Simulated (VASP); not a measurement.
# CdTe: band edges, masses and strain, part 6 of 7

Wanted: where the band edges of CdTe lie, how heavy the carriers are and how strain moves the gap. The start is a cell from a database of measured crystal structures.

VASP 6.6.1, plane waves and PAW; the level of theory is named at each step.

So far, least gap on mesh and path (eV): step 3 (bands on a dense mesh, LDA) 0.652; step 5 (bands with spin-orbit coupling, LDA, spin-orbit coupling) 0.373; step 8 (bands on the mesh of the strain series, LDA) 0.652; step 10 (bands of the strained cell, strain hydrostatic -0.5 %, LDA) 0.699.

The database entry behind the starting cell differs from later determinations by our own check (an axis about 1.1 % short against later determinations), so it need not match the best structure at ambient conditions.

## 11. Strained cell, atoms relaxed, strain hydrostatic 0.5 %

Level of this step: LDA; plane waves and PAW (Cd, Te) (VASP).

INCAR reads:

```
SYSTEM = CdTe
PREC = Accurate
ENCUT = 400
EDIFF = 1E-06
NELM = 100
ISMEAR = 0
SIGMA = 0.02
LREAL = .FALSE.
ALGO = Normal
GGA = CA
NBANDS = 15
LORBIT = 11
LWAVE = .FALSE.
LCHARG = .FALSE.
KPAR = 4
IBRION = 2
NSW = 30
ISIF = 2
EDIFFG = -0.003
```

POSCAR reads:

```
CdTe
1.0
    0.0000000000      3.2210250000      3.2210250000
    3.2210250000      0.0000000000      3.2210250000
    3.2210250000      3.2210250000      0.0000000000
Cd Te
1 1
Direct
    0.0000000000      0.0000000000      0.0000000000
    0.2500000000      0.2500000000      0.2500000000
```

KPOINTS reads:

```
Automatic mesh
0
Gamma
8 8 8
0 0 0
```

PAW data sets: Cd and Te (LDA family, release 64).

Started as:

```sh
> mpirun -np 4 vasp_std
```

Log:

```text
[... set-up lines as in an earlier step ...]
 entering main loop
       N       E                     dE             d eps       ncg     rms          rms(c)
DAV:   1     0.872343387766E+02    0.87234E+02   -0.73266E+03   910   0.845E+02
DAV:   2    -0.299450728657E+01   -0.90229E+02   -0.86227E+02  1024   0.229E+02
DAV:   3    -0.625799060859E+01   -0.32635E+01   -0.32588E+01  1045   0.457E+01
DAV:   4    -0.629100583774E+01   -0.33015E-01   -0.33014E-01  1340   0.397E+00
[...]
DAV:  10    -0.604841157718E+01    0.97590E-05   -0.88258E-05   963   0.857E-02    0.553E-02
DAV:  11    -0.604841553212E+01   -0.39549E-05   -0.20317E-05  1060   0.396E-02    0.315E-02
DAV:  12    -0.604841461875E+01    0.91336E-06   -0.19790E-06   961   0.114E-02
   1 F= -.60484146E+01 E0= -.60484146E+01  d E =-.604841E+01
[...]
reached required accuracy - stopping structural energy minimisation
```

Wall time 7.2 s (4 MPI ranks of Intel Xeon Platinum 8488C (Sapphire Rapids), shared host); peak memory 0.59 GiB.

OUTCAR, selected parts (step 11):

```text
  Total       -0.3136289     -0.3136289     -0.3136289      0.0000000      0.0000000      0.0000000
  in kB       -7.5182080     -7.5182080     -7.5182080      0.0000000      0.0000000      0.0000000
  external PRESSURE =      -7.5182080 kB  Pullay stress =       0.0000000 kB

 POSITION                                       TOTAL-FORCE (eV/Angst)
 -----------------------------------------------------------------------------------
      0.00000      0.00000      0.00000        -0.000000     -0.000000      0.000000
      1.61051      1.61051      1.61051         0.000000      0.000000     -0.000000
 -----------------------------------------------------------------------------------
    total drift:                                0.000001      0.000001      0.000000

  FREE ENERGIE OF THE ION-ELECTRON SYSTEM (eV)
  ---------------------------------------------------
  free  energy   TOTEN  =        -6.0484146188 eV

  energy  without entropy=       -6.0484146188  energy(sigma->0) =       -6.04841462

[... 2 parts as in an earlier step ...]

[... 2 further parts left out ...]
[key lines of the parts left out:]
E-fermi :   2.4474
```

The forces vanish from the start, and no atom moves.

## 12. Bands of the strained cell, strain hydrostatic 0.5 %

INCAR: that of step 11 with these lines changed.

```diff
@@ -10,3 +10,3 @@
 GGA = CA
-NBANDS = 15
+NBANDS = 21
 LORBIT = 11
@@ -15,5 +15,2 @@
 KPAR = 4
-IBRION = 2
-NSW = 30
 ISIF = 2
-EDIFFG = -0.003
```

POSCAR is that of step 11.

KPOINTS is that of step 11.

KPOINTS_OPT reads:

```
Line mode
16
Line-mode
Reciprocal
  0.00000000   0.00000000   0.00000000 GAMMA
  0.50000000   0.00000000   0.50000000 X

  0.50000000   0.00000000   0.50000000 X
  0.50000000   0.25000000   0.75000000 W

  0.50000000   0.25000000   0.75000000 W
  0.37500000   0.37500000   0.75000000 K

  0.37500000   0.37500000   0.75000000 K
  0.00000000   0.00000000   0.00000000 GAMMA

  0.00000000   0.00000000   0.00000000 GAMMA
  0.50000000   0.50000000   0.50000000 L

  0.50000000   0.50000000   0.50000000 L
  0.62500000   0.25000000   0.62500000 U

  0.62500000   0.25000000   0.62500000 U
  0.50000000   0.25000000   0.75000000 W

  0.50000000   0.25000000   0.75000000 W
  0.50000000   0.50000000   0.50000000 L

  0.50000000   0.50000000   0.50000000 L
  0.37500000   0.37500000   0.75000000 K

  0.62500000   0.25000000   0.62500000 U
  0.50000000   0.00000000   0.50000000 X
```

Started as:

```sh
> mpirun -np 4 vasp_std
```

Log:

```text
[... set-up lines as in an earlier step ...]
 entering main loop
       N       E                     dE             d eps       ncg     rms          rms(c)
DAV:   1     0.863059550421E+02    0.86306E+02   -0.70073E+03  1290   0.600E+02
DAV:   2    -0.293801055557E+01   -0.89244E+02   -0.84635E+02  1388   0.179E+02
DAV:   3    -0.625896966569E+01   -0.33210E+01   -0.33062E+01  1461   0.345E+01
DAV:   4    -0.629087713187E+01   -0.31907E-01   -0.31904E-01  1562   0.306E+00
[...]
DAV:  10    -0.604841190564E+01    0.84275E-05   -0.73851E-05  1408   0.778E-02    0.466E-02
DAV:  11    -0.604841521861E+01   -0.33130E-05   -0.19775E-05  1434   0.318E-02    0.316E-02
DAV:  12    -0.604841460579E+01    0.61282E-06   -0.13155E-06  1291   0.106E-02
   1 F= -.60484146E+01 E0= -.60484146E+01  d E =-.452937E-19
 Start KPOINTS_OPT (optional k-point list driver)
k-point batch [1-29\160]
       N       E                     dE             ncg
DAV:   1     0.690687887325E+03   -0.10036E+05     1258
DAV:   2    -0.203980929284E+04   -0.27305E+04     1383
DAV:   3    -0.214408312747E+04   -0.10427E+03     1433
DAV:   4    -0.214500750934E+04   -0.92438E+00     1591
DAV:   5    -0.214501607289E+04   -0.85635E-02     1487
DAV:   6    -0.214501630980E+04   -0.23691E-03     1519
DAV:   7    -0.214501631762E+04   -0.78246E-05     1362
DAV:   8    -0.214501631788E+04   -0.25828E-06     1022
[...]
k-point batch [146-160\160]
       N       E                     dE             ncg
DAV:   1     0.684124174579E+04   -0.74674E+04      654
DAV:   2     0.545771447634E+04   -0.13835E+04      716
DAV:   3     0.540735851493E+04   -0.50356E+02      794
DAV:   4     0.540689389738E+04   -0.46462E+00      842
DAV:   5     0.540689151363E+04   -0.23838E-02      795
DAV:   6     0.540689145748E+04   -0.56148E-04      795
DAV:   7     0.540689145584E+04   -0.16407E-05      715
DAV:   8     0.540689145579E+04   -0.56835E-07      503
```

Wall time 29 s (4 MPI ranks); peak memory 0.69 GiB.

Parts of OUTCAR (step 12):

```text
  Total       -0.3152662     -0.3152662     -0.3152662     -0.0000000      0.0000000      0.0000000
  in kB       -7.5574581     -7.5574581     -7.5574581     -0.0000000      0.0000000      0.0000000
  external PRESSURE =      -7.5574581 kB  Pullay stress =       0.0000000 kB

 POSITION                                       TOTAL-FORCE (eV/Angst)
 -----------------------------------------------------------------------------------
      0.00000      0.00000      0.00000         0.000000      0.000000      0.000000
      1.61051      1.61051      1.61051        -0.000000     -0.000000     -0.000000
 -----------------------------------------------------------------------------------
    total drift:                                0.000001      0.000001      0.000000

  FREE ENERGIE OF THE ION-ELECTRON SYSTEM (eV)
  ---------------------------------------------------
  free  energy   TOTEN  =        -6.0484146058 eV

  energy  without entropy=       -6.0484146058  energy(sigma->0) =       -6.04841461

[... 2 parts as in an earlier step ...]

[... 1 further part left out ...]
[key lines of the parts left out:]
E-fermi :   2.4418
```

The electronic bands at the labelled points (eV, zero at the valence-band top; v1 is the highest filled band, c1 the lowest empty one):

| point | v4 | v3 | v2 | v1 | c1 | c2 | c3 | c4 |
| --- | --- | --- | --- | --- | --- | --- | --- | --- |
| Γ | -8.07 | 0.00 | 0.00 | 0.00 | 0.61 | 4.49 | 4.49 | 4.49 |
| X | -7.57 | -4.47 | -1.95 | -1.95 | 2.40 | 2.55 | 8.74 | 9.08 |
| W | -7.48 | -4.35 | -2.43 | -2.32 | 4.23 | 4.55 | 5.44 | 6.14 |
| K | -7.52 | -4.37 | -2.68 | -1.62 | 2.75 | 4.43 | 7.22 | 7.40 |
| Γ | -8.07 | 0.00 | 0.00 | 0.00 | 0.61 | 4.49 | 4.49 | 4.49 |
| L | -7.72 | -4.60 | -0.81 | -0.81 | 1.67 | 5.09 | 5.09 | 6.87 |
| U | -7.52 | -4.37 | -2.68 | -1.62 | 2.75 | 4.43 | 7.22 | 7.40 |
| W | -7.48 | -4.35 | -2.43 | -2.32 | 4.23 | 4.55 | 5.44 | 6.14 |
| L | -7.72 | -4.60 | -0.81 | -0.81 | 1.67 | 5.09 | 5.09 | 6.87 |
| K | -7.52 | -4.37 | -2.68 | -1.62 | 2.75 | 4.43 | 7.22 | 7.40 |
| jump to U | -7.52 | -4.37 | -2.68 | -1.62 | 2.75 | 4.43 | 7.22 | 7.40 |
| X | -7.57 | -4.47 | -1.95 | -1.95 | 2.40 | 2.55 | 8.74 | 9.08 |

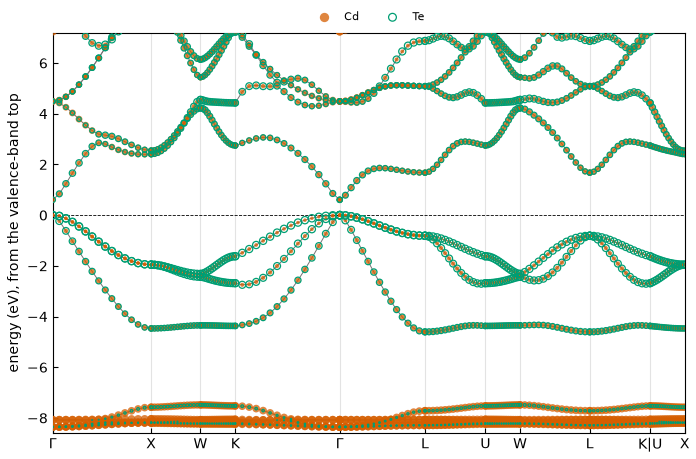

Electronic bands along the path; dots are coloured as in the legend, and their area grows with the weight.

Between step 8 and this run (strain hydrostatic 0.5 %) the value for the least gap on mesh and path moves from 0.652 eV to 0.606 eV.

## 13. Strained cell, atoms relaxed, strain along x -0.5 %

INCAR: that of step 12 with these lines changed.

```diff
@@ -10,3 +10,3 @@
 GGA = CA
-NBANDS = 21
+NBANDS = 15
 LORBIT = 11
@@ -15,2 +15,5 @@
 KPAR = 4
+IBRION = 2
+NSW = 30
 ISIF = 2
+EDIFFG = -0.003
```

POSCAR reads:

```
CdTe
1.0
    0.0000000000      3.2050000000      3.2050000000
    3.1889750000      0.0000000000      3.2050000000
    3.1889750000      3.2050000000      0.0000000000
Cd Te
1 1
Direct
    0.0000000000      0.0000000000      0.0000000000
    0.2500000000      0.2500000000      0.2500000000
```

KPOINTS is that of step 12.

Started as:

```sh
> mpirun -np 4 vasp_std
```

Log:

```text
[... set-up lines as in an earlier step ...]
 entering main loop
       N       E                     dE             d eps       ncg     rms          rms(c)
DAV:   1     0.896939202699E+02    0.89694E+02   -0.73426E+03  1786   0.850E+02
DAV:   2    -0.309095371362E+01   -0.92785E+02   -0.88889E+02  2099   0.234E+02
DAV:   3    -0.626032446179E+01   -0.31694E+01   -0.31648E+01  2204   0.457E+01
DAV:   4    -0.629126165352E+01   -0.30937E-01   -0.30936E-01  2662   0.384E+00
[...]
DAV:  10    -0.604821721782E+01    0.10191E-04   -0.89799E-05  2048   0.857E-02    0.549E-02
DAV:  11    -0.604822073416E+01   -0.35163E-05   -0.21268E-05  2303   0.441E-02    0.308E-02
DAV:  12    -0.604821983834E+01    0.89582E-06   -0.19525E-06  1887   0.133E-02
   1 F= -.60482198E+01 E0= -.60482198E+01  d E =-.604822E+01
[...]
reached required accuracy - stopping structural energy minimisation
```

Elapsed: 12 s, on 4 MPI ranks; peak memory 0.66 GiB.

From OUTCAR (step 13):

```text
  Total        0.0907150      0.0541094      0.0541094      0.0000000      0.0000000     -0.0000000
  in kB        2.2184647      1.3232640      1.3232640      0.0000000      0.0000000     -0.0000000
  external PRESSURE =       1.6216642 kB  Pullay stress =       0.0000000 kB

 POSITION                                       TOTAL-FORCE (eV/Angst)
 -----------------------------------------------------------------------------------
      0.00000      0.00000      0.00000        -0.000000      0.000000      0.000000
      1.59449      1.60250      1.60250         0.000000     -0.000000     -0.000000
 -----------------------------------------------------------------------------------
    total drift:                                0.000001      0.000000      0.000000

  FREE ENERGIE OF THE ION-ELECTRON SYSTEM (eV)
  ---------------------------------------------------
  free  energy   TOTEN  =        -6.0482198383 eV

  energy  without entropy=       -6.0482198383  energy(sigma->0) =       -6.04821984

[... 1 part as in an earlier step ...]

[... 3 further parts left out ...]
[key lines of the parts left out:]
E-fermi :   2.6334
```

The run keeps the 8 symmetry operations of its start, so it cannot find a distortion of lower symmetry.

The forces vanish from the start, and no atom moves.

## 14. Bands of the strained cell, strain along x -0.5 %

INCAR: that of step 13 with these lines changed.

```diff
@@ -10,3 +10,3 @@
 GGA = CA
-NBANDS = 15
+NBANDS = 21
 LORBIT = 11
@@ -15,5 +15,2 @@
 KPAR = 4
-IBRION = 2
-NSW = 30
 ISIF = 2
-EDIFFG = -0.003
```

POSCAR is that of step 13.

KPOINTS is that of step 13.

KPOINTS_OPT reads:

```
Line mode
16
Line-mode
Reciprocal
  0.00000000   0.00000000   0.00000000 GAMMA
  0.50000000   0.00000000   0.50000000 X

  0.50000000   0.00000000   0.50000000 X
  0.75251888   0.25251888   0.50000000 Y

  0.75251888   0.25251888   0.50000000 Y
  0.75251888   0.37625944   0.37625944 S

  0.75251888   0.37625944   0.37625944 S
  0.00000000   0.00000000   0.00000000 GAMMA

  0.00000000   0.00000000   0.00000000 GAMMA
  0.00000000  -0.50000000  -0.50000000 Z

  0.00000000  -0.50000000  -0.50000000 Z
  0.24748112  -0.37625944  -0.37625944 S1

  0.24748112  -0.37625944  -0.37625944 S1
  0.50000000   0.00000000   0.00000000 N

  0.50000000   0.00000000   0.00000000 N
  0.50000000  -0.25000000   0.25000000 P

  0.50000000  -0.25000000   0.25000000 P
  0.24748112  -0.50000000  -0.25251888 Y1

  0.24748112  -0.50000000  -0.25251888 Y1
  0.00000000  -0.50000000  -0.50000000 Z

  0.50000000   0.00000000   0.50000000 X
  0.50000000  -0.25000000   0.25000000 P
```

Started as:

```sh
> mpirun -np 4 vasp_std
```

Log:

```text
[... set-up lines as in an earlier step ...]
 entering main loop
       N       E                     dE             d eps       ncg     rms          rms(c)
DAV:   1     0.917871878243E+02    0.91787E+02   -0.70978E+03  2566   0.607E+02
DAV:   2    -0.266681376367E+01   -0.94454E+02   -0.89269E+02  2814   0.182E+02
DAV:   3    -0.625698323308E+01   -0.35902E+01   -0.35740E+01  3002   0.359E+01
DAV:   4    -0.629108158320E+01   -0.34098E-01   -0.34094E-01  3162   0.319E+00
[...]
DAV:  10    -0.604821733739E+01    0.83655E-05   -0.74530E-05  2838   0.759E-02    0.473E-02
DAV:  11    -0.604822041304E+01   -0.30756E-05   -0.19708E-05  2874   0.326E-02    0.291E-02
DAV:  12    -0.604821981838E+01    0.59465E-06   -0.12536E-06  2626   0.108E-02
   1 F= -.60482198E+01 E0= -.60482198E+01  d E =-.963409E-13
 Start KPOINTS_OPT (optional k-point list driver)
k-point batch [1-59\176]
       N       E                     dE             ncg
DAV:   1     0.145056428562E+04   -0.23562E+05     2542
DAV:   2    -0.410280672231E+04   -0.55534E+04     2862
DAV:   3    -0.430890367996E+04   -0.20610E+03     2989
DAV:   4    -0.431075223807E+04   -0.18486E+01     3301
DAV:   5    -0.431076475175E+04   -0.12514E-01     3033
DAV:   6    -0.431076508187E+04   -0.33012E-03     3157
DAV:   7    -0.431076509235E+04   -0.10475E-04     2693
DAV:   8    -0.431076509269E+04   -0.34153E-06     2054
[...]
k-point batch [119-176\176]
       N       E                     dE             ncg
DAV:   1     0.167717370245E+04   -0.28308E+05     2564
DAV:   2    -0.364650083741E+04   -0.53237E+04     2755
DAV:   3    -0.383962248368E+04   -0.19312E+03     3024
DAV:   4    -0.384140543353E+04   -0.17829E+01     3216
DAV:   5    -0.384141809848E+04   -0.12665E-01     3033
DAV:   6    -0.384141842446E+04   -0.32597E-03     3078
DAV:   7    -0.384141843451E+04   -0.10047E-04     2701
DAV:   8    -0.384141843483E+04   -0.32243E-06     2122
```

Elapsed: 39 s, on 4 MPI ranks; peak memory 0.86 GiB; 2.5 min of CPU time.

OUTCAR, selected parts (step 14):

```text
  Total        0.0898360      0.0532308      0.0532308      0.0000000      0.0000000      0.0000000
  in kB        2.1969680      1.3017773      1.3017773      0.0000000      0.0000000      0.0000000
  external PRESSURE =       1.6001742 kB  Pullay stress =       0.0000000 kB

 POSITION                                       TOTAL-FORCE (eV/Angst)
 -----------------------------------------------------------------------------------
      0.00000      0.00000      0.00000         0.000000      0.000000      0.000000
      1.59449      1.60250      1.60250         0.000000     -0.000000     -0.000000
 -----------------------------------------------------------------------------------
    total drift:                                0.000001      0.000000      0.000000

  FREE ENERGIE OF THE ION-ELECTRON SYSTEM (eV)
  ---------------------------------------------------
  free  energy   TOTEN  =        -6.0482198184 eV

  energy  without entropy=       -6.0482198184  energy(sigma->0) =       -6.04821982

[... 1 part as in an earlier step ...]

[... 2 further parts left out ...]
[key lines of the parts left out:]
E-fermi :   2.6141
```

The run ends at a pressure of 0.16 GPa.

## 15. Strained cell, atoms relaxed, strain along x 0.5 %

INCAR: that of step 14 with these lines changed.

```diff
@@ -10,3 +10,3 @@
 GGA = CA
-NBANDS = 21
+NBANDS = 15
 LORBIT = 11
@@ -15,2 +15,5 @@
 KPAR = 4
+IBRION = 2
+NSW = 30
 ISIF = 2
+EDIFFG = -0.003
```

POSCAR reads:

```
CdTe
1.0
    0.0000000000      3.2050000000      3.2050000000
    3.2210250000      0.0000000000      3.2050000000
    3.2210250000      3.2050000000      0.0000000000
Cd Te
1 1
Direct
    0.0000000000      0.0000000000      0.0000000000
    0.2500000000      0.2500000000      0.2500000000
```

KPOINTS is that of step 14.

Started as:

```sh
> mpirun -np 4 vasp_std
```

Log:

```text
[... set-up lines as in an earlier step ...]
 entering main loop
       N       E                     dE             d eps       ncg     rms          rms(c)
DAV:   1     0.871318039005E+02    0.87132E+02   -0.73773E+03  1810   0.850E+02
DAV:   2    -0.310818444734E+01   -0.90240E+02   -0.86369E+02  2085   0.231E+02
DAV:   3    -0.626100819934E+01   -0.31528E+01   -0.31477E+01  2183   0.453E+01
DAV:   4    -0.629203799280E+01   -0.31030E-01   -0.31028E-01  2647   0.388E+00
[...]
DAV:  10    -0.604929259630E+01    0.10012E-04   -0.89016E-05  2005   0.854E-02    0.556E-02
DAV:  11    -0.604929638167E+01   -0.37854E-05   -0.20749E-05  2319   0.415E-02    0.316E-02
DAV:  12    -0.604929545821E+01    0.92346E-06   -0.20201E-06  1950   0.123E-02
   1 F= -.60492955E+01 E0= -.60492955E+01  d E =-.604930E+01
[...]
reached required accuracy - stopping structural energy minimisation
```

It took 12 s on 4 MPI ranks; peak memory 0.66 GiB; 46 s of CPU time.

OUTCAR, selected parts (step 15):

```text
  Total       -0.1521451     -0.1137116     -0.1137116      0.0000000      0.0000000      0.0000000
  in kB       -3.6837348     -2.7531829     -2.7531829      0.0000000      0.0000000      0.0000000
  external PRESSURE =      -3.0633668 kB  Pullay stress =       0.0000000 kB

 POSITION                                       TOTAL-FORCE (eV/Angst)
 -----------------------------------------------------------------------------------
      0.00000      0.00000      0.00000         0.000000      0.000000      0.000000
      1.61051      1.60250      1.60250        -0.000000     -0.000000     -0.000000
 -----------------------------------------------------------------------------------
    total drift:                                0.000000      0.000001      0.000001

  FREE ENERGIE OF THE ION-ELECTRON SYSTEM (eV)
  ---------------------------------------------------
  free  energy   TOTEN  =        -6.0492954582 eV

  energy  without entropy=       -6.0492954582  energy(sigma->0) =       -6.04929546

[... 2 parts as in an earlier step ...]

[... 2 further parts left out ...]
[key lines of the parts left out:]
E-fermi :   2.5558
```

The forces vanish from the start, and no atom moves.

(Part 6 of 7 ends here.)

[Lines on the potential files, build, host, timing and source positions are cut from VASP's logs without a mark.]

[Logs are printed without paths, hosts, clocks, repeated set-up lines and the standing remarks that a program may print on its own settings, such as how far it seeks lower states.]

[Hosts, paths, dates, database ids (printed as entryN), source tags and the programs' standing remarks are cut or masked in the printed files.]

[In band tables of VASP the shares of atoms and orbitals are scaled to a sum of 1 inside the atoms' spheres.]
